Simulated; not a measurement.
# MoH₄ (quintet): one geometry, many settings

What do other methods and options give for MoH₄ (quintet) at this geometry, and how long do they take?

Program: an electronic-structure code, Gaussian basis. Level of theory: the settings change from run to run. These are calculated values, not measurements.

25 further runs of the same task are left out: 14 that didn't finish, 11 set aside as unsound or not needed.

## 1. What is computed

The geometry is a PBE0/def2-TZVP stationary point (not a proven minimum). No spin-orbit coupling is included. Elements past krypton take def2 core potentials.

5 atoms, charge 0, spin multiplicity 5.

Atoms are counted from 1 here; the program's logs count them from 0.

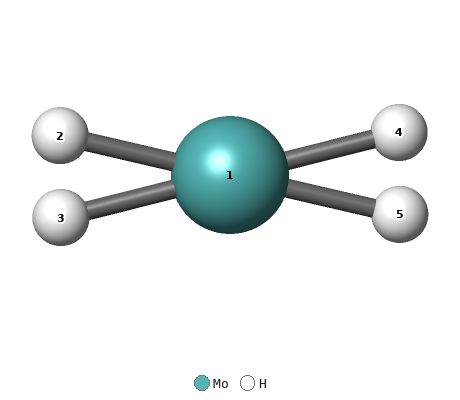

The structure; molybdenum teal, hydrogen white; atoms are numbered from 1 in the order of the file.

## 2. CCSD(T) on ROHF/def2-SVP

Contents of in.yaml:

```yaml
crystal:
  periodic: [false, false, false]
  atoms:
    - {symbol: Mo, position_ang: [0.000000, 0.000000, 0.000000]}
    - {symbol: H, position_ang: [0.000000, 0.431079, 1.795720]}
    - {symbol: H, position_ang: [0.000000, -0.431079, 1.795720]}
    - {symbol: H, position_ang: [0.000000, 0.431079, -1.795720]}
    - {symbol: H, position_ang: [0.000000, -0.431079, -1.795720]}
basis:
  gaussian: {orbitals: def2-SVP}
magnetization: {spin_polarized: false, initial_magnetization: 4}
correlation: {method: ccsd_t, electrons: valence}
output: {forces: true}
```

Started as:

```sh
$ dft run in.yaml --threads 1 --pin off --events-out ev --progress --plain --max-ram 2393MiB
```

Standard output (excerpt; [...] marks lines left out):

```text
Functional definition: HF
  name "HF"
  cite "Fock, Z. Phys. 61, 126 (1930) doi:10.1007/BF01340294"
  parent pbe
[...]
535 factors; integrals over basis functions are off by at most 1.3e-3 eV
[...]
mean field -1896.92934456 eV, -69.7108676276 hartree, gradient 1.2e-6 eV, S^2 6.000000; 31 other end points of the search recorded, 0 dependent functions left out
[...]
determinant -1896.92934456 eV, -69.7108676276 hartree, with singles and doubles -1906.22394072 eV, -70.0524377364 hartree
determinant -1895.91517630 eV, -69.6735976316 hartree, with singles and doubles -1905.32183495 eV, -70.0192859609 hartree
determinant -1895.60340844 eV, -69.6621403739 hartree, with singles and doubles -1904.75456391 eV, -69.9984391349 hartree
determinant -1895.36670989 eV, -69.6534418628 hartree, with singles and doubles -1904.19494767 eV, -69.9778736172 hartree
determinant -1895.23109321 eV, -69.6484580416 hartree, with singles and doubles -1904.07849020 eV, -69.9735938840 hartree
determinant -1895.03555875 eV, -69.6412722828 hartree, with singles and doubles -1903.66650303 eV, -69.9584536350 hartree
determinant -1894.86659198 eV, -69.6350628687 hartree, with singles and doubles -1903.68719578 eV, -69.9592140792 hartree
determinant -1894.84249069 eV, -69.6341771625 hartree, with singles and doubles -1903.53395457 eV, -69.9535825689 hartree
[...]
determinant -1894.17294964 eV, -69.6095719828 hartree, with singles and doubles -1902.99720640 eV, -69.9338574372 hartree
determinant -1894.12429047 eV, -69.6077837913 hartree, with singles and doubles -1903.23602094 eV, -69.9426337099 hartree
determinant -1894.04353951 eV, -69.6048162482 hartree, with singles and doubles -1902.85600739 eV, -69.9286684694 hartree
determinant -1893.68081932 eV, -69.5914865270 hartree, with singles and doubles -1902.39718708 eV, -69.9118071339 hartree
determinant -1893.61949412 eV, -69.5892328674 hartree, with singles and doubles -1902.49399195 eV, -69.9153646473 hartree
determinant -1893.56945216 eV, -69.5873938595 hartree, with singles and doubles -1902.26970010 eV, -69.9071220741 hartree
reference -1896.92934456 eV, -69.7108676276 hartree; 11, 7 occupied and 40, 44 virtual orbitals, 535 factors
second order -8.88461064 eV of doubles, -0.10227845 eV of singles
cycle   1  -9.29502154 eV  change   -4.3e-4 eV  update   4.8e-4
[...]
cycle   8  -9.29515080 eV  change    7.1e-7 eV  update   4.7e-7
perturbative correction -0.28934335 eV, -0.0106331720 hartree
[...]
Total energy: -1906.51383871 eV, -70.0630912910 hartree
Atom 0 at     0.000000     0.000000     0.000000 Å, force     0.000000     0.000000     0.000000 eV/Å
Atom 1 at     0.000000     0.431079     1.795720 Å, force    -0.000000     0.019511     0.006232 eV/Å
Atom 2 at     0.000000    -0.431079     1.795720 Å, force     0.000000    -0.019511     0.006232 eV/Å
Atom 3 at     0.000000     0.431079    -1.795720 Å, force     0.000000     0.019511    -0.006232 eV/Å
Atom 4 at     0.000000    -0.431079    -1.795720 Å, force    -0.000000    -0.019511    -0.006232 eV/Å
Dipole moment:     0.000000     0.000000    -0.000000 e Å
```

Wall time 1.8 min (1 thread of Intel Xeon at 2.50GHz, shared host); peak memory 0.26 GiB.

From the report: correlation -9.5845 eV; T1 0.020; largest double amplitude 0.05.

## 3. CISD/def2-SVPD

in.yaml, as its differences from that of step 2:

```diff
@@ -9,5 +9,5 @@
 basis:
-  gaussian: {orbitals: def2-SVP}
+  gaussian: {orbitals: def2-SVPD}
 magnetization: {spin_polarized: false, initial_magnetization: 4}
-correlation: {method: ccsd_t, electrons: valence}
-output: {forces: true}
+correlation: {active_space: {ras: {orbitals: [3, 4, 55], electrons: 10, max_holes: 2, max_particles: 2}, fixed_orbitals: true}}
+scf: {lower_state_search: off}
```

Same command.

Standard output:

```text
Functional definition: HF
  name "HF"
  cite "Fock, Z. Phys. 61, 126 (1930) doi:10.1007/BF01340294"
  parent pbe
  exchange = exact_x
  correlation = 0
these checks for a lower state are left out or cut short: stability, starts, cluster_reference, orbital_swaps, neighbouring_geometries, increment
647 factors; integrals over basis functions are off by at most 1.2e-3 eV
mean field evaluation 1: about -1895.6828 eV, gradient 1.8e1 eV
mean field evaluation 2: about -1895.7045 eV, gradient 1.8e1 eV
mean field evaluation 4: about -1896.8724 eV, gradient 5.0e0 eV
mean field evaluation 8: about -1896.9540 eV, gradient 1.0e-3 eV
mean field -1896.95400234 eV, -69.7117737843 hartree, gradient 2.6e-6 eV, S^2 6.000000; 0 other end points of the search recorded, 0 dependent functions left out
reference -1896.95400234 eV, -69.7117737843 hartree; 11, 7 occupied and 55, 59 virtual orbitals, 647 factors
state -1902.03668236 eV, -69.8985588299 hartree
Total energy: -1902.03668236 eV, -69.8985588299 hartree
Checks for a lower state left out: stability, starts, cluster_reference, orbital_swaps, neighbouring_geometries, increment
```

Wall time 2.1 min (1 thread of Intel Xeon at 2.50GHz, shared host).

From the report: 92,888 determinants.

## 4. MP2 on UHF/def2-SVP

Contents of in.yaml:

```yaml
crystal:
  periodic: [false, false, false]
  atoms:
    - {symbol: Mo, position_ang: [0.000000, 0.000000, 0.000000]}
    - {symbol: H, position_ang: [0.000000, 0.431079, 1.795720]}
    - {symbol: H, position_ang: [0.000000, -0.431079, 1.795720]}
    - {symbol: H, position_ang: [0.000000, 0.431079, -1.795720]}
    - {symbol: H, position_ang: [0.000000, -0.431079, -1.795720]}
basis:
  gaussian: {orbitals: def2-SVP, point_charges: [{charge: 1.00, position_ang: [4.676, 0.719, -0.832]}]}
magnetization: {spin_polarized: true, initial_magnetization: 4}
correlation: {method: mp2, electrons: outside_noble_gas}
output: {forces: true}
```

The command is unchanged.

Standard output (excerpt; [...] marks lines left out):

```text
Functional definition: HF
  name "HF"
  cite "Fock, Z. Phys. 61, 126 (1930) doi:10.1007/BF01340294"
  parent pbe
[...]
535 factors; integrals over basis functions are off by at most 1.3e-3 eV
[...]
mean field -1897.31152753 eV, -69.7249125926 hartree, gradient 4.0e-6 eV, S^2 6.033678; 12 other end points of the search recorded, 0 dependent functions left out
4 core orbitals not correlated: weight in the atoms' cores, before any rotation towards them, 0.997 or more for the frozen orbitals, at most 0.002 for the correlated occupied ones
reference -1897.31152753 eV, -69.7249125926 hartree; 7, 3 occupied and 40, 44 virtual orbitals, 535 factors
second order -4.47888750 eV of doubles, -0.00000000 eV of singles
[...]
Total energy: -1901.79041503 eV, -69.8895086724 hartree
Atom 0 at     0.000000     0.000000     0.000000 Å, force     0.037142    -0.013039    -0.143729 eV/Å
Atom 1 at     0.000000     0.431079     1.795720 Å, force     0.036032    -0.192423     0.046972 eV/Å
Atom 2 at     0.000000    -0.431079     1.795720 Å, force     0.016653     0.207353     0.045758 eV/Å
Atom 3 at     0.000000     0.431079    -1.795720 Å, force     0.035520    -0.123583     0.005497 eV/Å
Atom 4 at     0.000000    -0.431079    -1.795720 Å, force     0.004812     0.137089     0.017598 eV/Å
Dipole moment:    -0.444969    -0.076297     0.068569 e Å
```

Run time: 6.5 s. Hardware: 1 thread of Intel Xeon at 2.50GHz, shared host.

From the report: ⟨S²⟩ of the determinant 6.034 (pure quintet: 6.00).

## 5. CISD/def2-SVP

Contents of in.yaml:

```yaml
crystal:
  periodic: [false, false, false]
  atoms:
    - {symbol: Mo, position_ang: [0.000000, 0.000000, 0.000000]}
    - {symbol: H, position_ang: [0.000000, 0.431079, 1.795720]}
    - {symbol: H, position_ang: [0.000000, -0.431079, 1.795720]}
    - {symbol: H, position_ang: [0.000000, 0.431079, -1.795720]}
    - {symbol: H, position_ang: [0.000000, -0.431079, -1.795720]}
basis:
  gaussian: {orbitals: def2-SVP}
magnetization: {spin_polarized: false, initial_magnetization: 4}
correlation: {active_space: {ras: {orbitals: [3, 4, 40], electrons: 10, max_holes: 2, max_particles: 2}, fixed_orbitals: true}}
scf: {lower_state_search: off}
```

Same command.

Standard output:

```text
Functional definition: HF
  name "HF"
  cite "Fock, Z. Phys. 61, 126 (1930) doi:10.1007/BF01340294"
  parent pbe
  exchange = exact_x
  correlation = 0
these checks for a lower state are left out or cut short: stability, starts, cluster_reference, orbital_swaps, neighbouring_geometries, increment
535 factors; integrals over basis functions are off by at most 1.3e-3 eV
mean field evaluation 1: about -1895.6148 eV, gradient 1.8e1 eV
mean field evaluation 2: about -1895.6872 eV, gradient 1.8e1 eV
mean field evaluation 4: about -1896.8522 eV, gradient 4.7e0 eV
mean field evaluation 8: about -1896.9293 eV, gradient 7.6e-4 eV
mean field -1896.92934456 eV, -69.7108676276 hartree, gradient 1.2e-6 eV, S^2 6.000000; 0 other end points of the search recorded, 0 dependent functions left out
reference -1896.92934456 eV, -69.7108676276 hartree; 11, 7 occupied and 40, 44 virtual orbitals, 535 factors
state -1901.82075308 eV, -69.8906235754 hartree
Total energy: -1901.82075308 eV, -69.8906235754 hartree
Checks for a lower state left out: stability, starts, cluster_reference, orbital_swaps, neighbouring_geometries, increment
```

Run time: 58 s. Hardware: 1 thread of Intel Xeon at 2.50GHz, shared host.

From the report: 49,209 determinants.

## 6. MP2 on ROHF/def2-SVP

in.yaml, as its differences from that of step 5:

```diff
@@ -11,3 +11,2 @@
 magnetization: {spin_polarized: false, initial_magnetization: 4}
-correlation: {active_space: {ras: {orbitals: [3, 4, 40], electrons: 10, max_holes: 2, max_particles: 2}, fixed_orbitals: true}}
-scf: {lower_state_search: off}
+correlation: {method: mp2, electrons: all}
```

Launched as before.

Standard output (excerpt; [...] marks lines left out):

```text
Functional definition: HF
  name "HF"
  cite "Fock, Z. Phys. 61, 126 (1930) doi:10.1007/BF01340294"
  parent pbe
[...]
535 factors; integrals over basis functions are off by at most 1.3e-3 eV
[...]
mean field -1896.92934456 eV, -69.7108676276 hartree, gradient 1.2e-6 eV, S^2 6.000000; 18 other end points of the search recorded, 0 dependent functions left out
[...]
reference -1896.92934456 eV, -69.7108676276 hartree; 11, 7 occupied and 40, 44 virtual orbitals, 535 factors
second order -8.88461064 eV of doubles, -0.10227845 eV of singles
Total energy: -1905.91623365 eV, -70.0411297102 hartree
```

Wall time 17 s (1 thread of Intel Xeon at 2.50GHz, shared host).

## 7. CCSD on ROHF/def2-SVP

in.yaml, as its differences from that of step 6:

```diff
@@ -11,2 +11,4 @@
 magnetization: {spin_polarized: false, initial_magnetization: 4}
-correlation: {method: mp2, electrons: all}
+correlation: {method: ccsd, electrons: valence}
+accuracy: high
+output: {forces: true}
```

The command is unchanged.

Standard output (excerpt; [...] marks lines left out):

```text
Functional definition: HF
  name "HF"
  cite "Fock, Z. Phys. 61, 126 (1930) doi:10.1007/BF01340294"
  parent pbe
[...]
1140 factors; integrals over basis functions are off by at most 2.6e-9 eV
[...]
mean field -1896.92937701 eV, -69.7108688202 hartree, gradient 8.8e-9 eV, S^2 6.000000; 31 other end points of the search recorded, 0 dependent functions left out
[...]
determinant -1896.92937701 eV, -69.7108688202 hartree, with singles and doubles -1906.22394710 eV, -70.0524379708 hartree
determinant -1895.91521271 eV, -69.6735989695 hartree, with singles and doubles -1905.32184806 eV, -70.0192864425 hartree
determinant -1895.60345380 eV, -69.6621420410 hartree, with singles and doubles -1904.75458550 eV, -69.9984399282 hartree
determinant -1895.36675348 eV, -69.6534434646 hartree, with singles and doubles -1904.19497843 eV, -69.9778747476 hartree
[...]
determinant -1893.56950487 eV, -69.5873957965 hartree, with singles and doubles -1902.26974302 eV, -69.9071236512 hartree
reference -1896.92937701 eV, -69.7108688202 hartree; 11, 7 occupied and 40, 44 virtual orbitals, 1140 factors
second order -8.88460044 eV of doubles, -0.10227676 eV of singles
cycle   1  -9.29499542 eV  change   -4.3e-4 eV  update   4.8e-4
[...]
cycle  16  -9.29512480 eV  change   3.5e-10 eV  update  8.8e-10
[...]
Total energy: -1906.22450181 eV, -70.0524583563 hartree
Atom 0 at     0.000000     0.000000     0.000000 Å, force    -0.000000    -0.000000    -0.000000 eV/Å
Atom 1 at     0.000000     0.431079     1.795720 Å, force     0.000000    -0.088524     0.022863 eV/Å
Atom 2 at     0.000000    -0.431079     1.795720 Å, force    -0.000000     0.088524     0.022863 eV/Å
Atom 3 at     0.000000     0.431079    -1.795720 Å, force     0.000000    -0.088524    -0.022863 eV/Å
Atom 4 at     0.000000    -0.431079    -1.795720 Å, force    -0.000000     0.088524    -0.022863 eV/Å
Dipole moment:    -0.000000    -0.000000    -0.000000 e Å
```

It took 2.7 min on 1 thread of Intel Xeon at 2.50GHz, shared host; peak memory 0.38 GiB.

From the report: correlation -9.2951 eV; T1 0.020; largest double amplitude 0.05.

## 8. The runs in one table

```csv
level,correlated,functions,energy (eV),time
CCSD(T) on ROHF/def2-SVP,valence,51,-1906.5138,1.8 min
CISD/def2-SVPD,outside noble gas,66,-1902.0367,2.1 min
MP2 on UHF/def2-SVP (beside a point charge),outside noble gas,51,-1901.7904,6.5 s
CISD/def2-SVP,outside noble gas,51,-1901.8208,58 s
MP2 on ROHF/def2-SVP,all,51,-1905.9162,17 s
CCSD on ROHF/def2-SVP,valence,51,-1906.2245,2.7 min
```

## 9. Summary of results

| quantity | value |
| --- | --- |
| runs | 6 |
| quickest | MP2 on UHF/def2-SVP (beside a point charge), 6.5 s |
| slowest | CCSD on ROHF/def2-SVP, 2.7 min |

**Reading.** Total energies in different bases, with other cores or another treatment of relativity can't be set against each other. CCSD on ROHF/def2-SVP took 25 times as long as MP2 on UHF/def2-SVP (beside a point charge); the jobs differ in more than the method.
